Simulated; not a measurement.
**Predicting a coupling of CrAu4 from a short series in isotropic strain**

One exchange coupling of CrAu4 was computed for several values of isotropic strain. Fit a simple law to all rows but one, and predict the row left out.

Calculated with an electronic-structure code; PBEsol; plane-wave spin-polarised DFT, collinear, PAW, exchange couplings from one run's states; PAW set soft_1.

In doubt: couplings from runs with rigid moments are approximate, which bears on exchange couplings and what follows from them.

### Step 1. Starting point

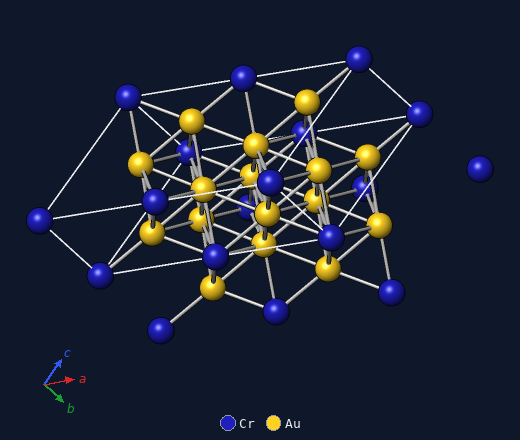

Start, viewed from a free direction; chromium blue, gold yellow. 1×2×1 cells are drawn. Bonds to atoms that aren't drawn are left out. Some periodic images of atoms are drawn too.

### Step 2. The reference run

input.yaml reads:

```yaml
crystal:
  lattice:
    - [-6.4864093902, 6.4864093902, 4.07631688]
    - [0.0, 0.0, 4.07631688]
    - [0.0, 6.4864093902, 0.0]
  atoms:
    - { symbol: Cr, position: [0.0, 0.0, 0.0], spin: 3.5 }
    - { symbol: Cr, position: [0.5, 0.0, 0.0], spin: -3.5 }
    - { symbol: Au, position: [0.7968045, 0.2031955, 0.80562496] }
    - { symbol: Au, position: [0.2968045, 0.2031955, 0.80562496] }
    - { symbol: Au, position: [0.7031955, 0.7968045, 0.19437504] }
    - { symbol: Au, position: [0.2031955, 0.7968045, 0.19437504] }
    - { symbol: Au, position: [0.60242946, 0.39757054, 0.60076604] }
    - { symbol: Au, position: [0.10242946, 0.39757054, 0.60076604] }
    - { symbol: Au, position: [0.89757054, 0.60242946, 0.39923396] }
    - { symbol: Au, position: [0.39757054, 0.60242946, 0.39923396] }
magnetization:
  spin_polarized: true
kpoints:
  mp_grid: { grid: [6, 12, 12] }
  band_path:
    path:
      - [0.0, 0.0, 0.0]
      - [0.5, 0.0, 0.5]
      - [0.0, 0.0, 0.5]
      - [0.0, 0.0, 0.0]
      - [0.5, 0.5, 0.0]
      - [1.0, 0.5, 0.5]
      - [0.5, 0.5, 0.5]
    npoints: 11
hamiltonian:
  xc: pbesol
  pseudopotentials: { kind: paw, paw: { folder: soft_1 }, xc_functional: pbe }
scf:
  occupations: { method: fermi_dirac, width: 0.1 }
  lower_state_search: "off"
output:
  write_bands: true
  eigenstates:
    nscf_kmesh: { grid: [6, 12, 12] }
    top_band: c180
    exchange_couplings: { magnetic: [{ species: Cr }] }
checkpoint:
  read: ground.run
```

Command:

```sh
dft run input.yaml --threads 4 --pin off --max-ram 8192MiB --backend cpu --events-out ev --progress --plain --runs-dir out
```

Numbers of over 12 decimals in the logs are rounded to 6 here.

The log of the run:

```text
[...]
k-point 0 ↑: bands = [... 86 lower, 17.9068, 17.9808, 18.2258, 18.2258, 19.4168, 19.8459, 20.3641, 20.5806, ... 19 higher]
  k-point 1 ↑: bands = [... 86 lower, 17.9581, 17.9880, 18.1719, 18.2231, 19.2838, 19.9856, 19.9902, 20.5710, ... 19 higher]
  k-point 2 ↑: bands = [... 86 lower, 17.9836, 18.1014, 18.1235, 18.2141, 19.0468, 19.8583, 20.2443, 20.5463, ... 19 higher]
  k-point 133 ↓: bands = [... 86 lower, 17.0117, 17.4663, 18.2029, 18.3681, 18.4345, 18.4804, 18.4804, 20.6537, ... 19 higher]
[key lines of the parts left out:]
SCF converged after 2 iterations
Magnetization: 0.0000 μB (90.0000 up, 90.0000 down)
Free energy (F): -110768.649291 eV
Fermi energy:    18.724747 eV
```

The job ended after 10 min (4 threads of Arm Neoverse V1, shared host; peak memory 4.1 GiB; 41 min of CPU time).

No rotation is typed; constrained moments failed or did not fit here, and the run fell back to rigid ones.

The state is antiferromagnetic, the couplings are taken by the formula for rigid moments, and E = −Σ J_ij e_i·e_j over ordered pairs of unit vectors. The series follows the Cr–Cr pairs at 4.08 Å that are the strongest in this run. The other runs scale the cell and the atoms with it by 1 + ε, without relaxing, and converge the same order anew.

### Step 3. The series

| strain ε (%) | J (meV) | mean-field temperature (K) | largest moment (μB) | cheapest rotation on the mesh | gap |
| --- | --- | --- | --- | --- | --- |
| -4 | 15.52 | 447 | 3.25 | not negative | none |
| -2 | ? | ? | ? | ? | ? |
| 0 | 10.3 | 367 | 3.52 | not negative | none |
| +2 | 8.186 | 313 | 3.63 | not negative | none |
| +4 | 6.345 | 252 | 3.74 | not negative | none |

The cheapest rotation is the lowest energy of a small turn of the moments; a negative one marks a state that is not the lowest by its couplings. Wanted: J at strain ε = -2 %.

### Step 4. The fit

J is a net of several terms, and no law is assured; as a first guess try a power of the distance, |J| ∝ d^(−n), a straight line of ln|J| against ln(1 + ε): ln|J| = a + b ln(1 + ε), with n = −b.

| x = ln(1 + ε) | y = ln\|J\| | x − x̄ | y − ȳ | fit |
| --- | --- | --- | --- | --- |
| -0.04082 | 2.742 | -0.0454 | 0.486 | 2.758 |
| 0 | 2.332 | -0.00455 | 0.0761 | 2.306 |
| 0.01980 | 2.102 | 0.0153 | -0.154 | 2.087 |
| 0.03922 | 1.848 | 0.0347 | -0.408 | 1.872 |

With x̄ = 0.004550 and ȳ = 2.256, least squares gives b = Σ(x − x̄)(y − ȳ)/Σ(x − x̄)² = -11.07 and a = ȳ − b x̄ = 2.306. At x = -0.02020 the line gives y = 2.530, so J = 12.6 meV.

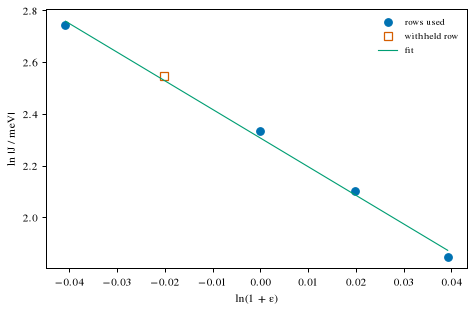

The straight-line fit, with the withheld run beside it.

### Step 5. What came out

```json
{
  "J predicted by the fit": "12.6 meV",
  "J of the withheld run": "12.7 meV",
  "mean-field temperature of the withheld run": "413 K",
  "largest moment of the withheld run": "3.39 μB",
  "its cheapest rotation and gap": "not negative, none"
}
```

**Reading.** The fit predicts 12.6 meV, and the withheld run gave 12.7 meV: a miss of 1.5 %. The line holds the rows used within 3 % of J.

**Limits.** Computed site moments are counted inside spheres whose size follows the cell. Couplings at rigid moments can miss size and sign. Atoms were strained with the cell and not relaxed. Temperatures are mean-field values for classical spins, which lie above the model's own transition. Against total energies, these couplings put the other orders at 15 meV («antiferro q=(0,0,1/2) +−», self-consistent 25), 68 meV («antiferro q=(0,1/2,0) +−», self-consistent 72) and 68 meV («ferro +», self-consistent 80) a magnetic atom above «antiferro q=(1/2,1/2,1/2) +−» (free energies at a smearing of 0.1 eV; pairs out to 11.2 Å, the last 1 Å of which moves the sums by up to 9.5 meV; q in fractions of the reciprocal vectors of the smallest cell). The cell is a computed entry of a database, at its computed volume; whether it is the phase that this substance takes at low temperature was not checked, so the results belong to this structure alone. The program's own search for lower states was off in the run that this rests on.

[Logs and program files are shortened in this print: banners, set-up blocks, solver, clock and traceback lines can be left out without a mark of their own.]

[Logs are printed without paths, hosts, clocks, repeated set-up lines and the standing remarks that a program may print on its own settings, such as how far it seeks lower states.]

[Hosts, paths, dates, database ids (printed as entryN), source tags and the programs' standing remarks are cut or masked in the printed files.]

[Where a cell is said to come from a database of computed structures, the database is the Materials Project.]
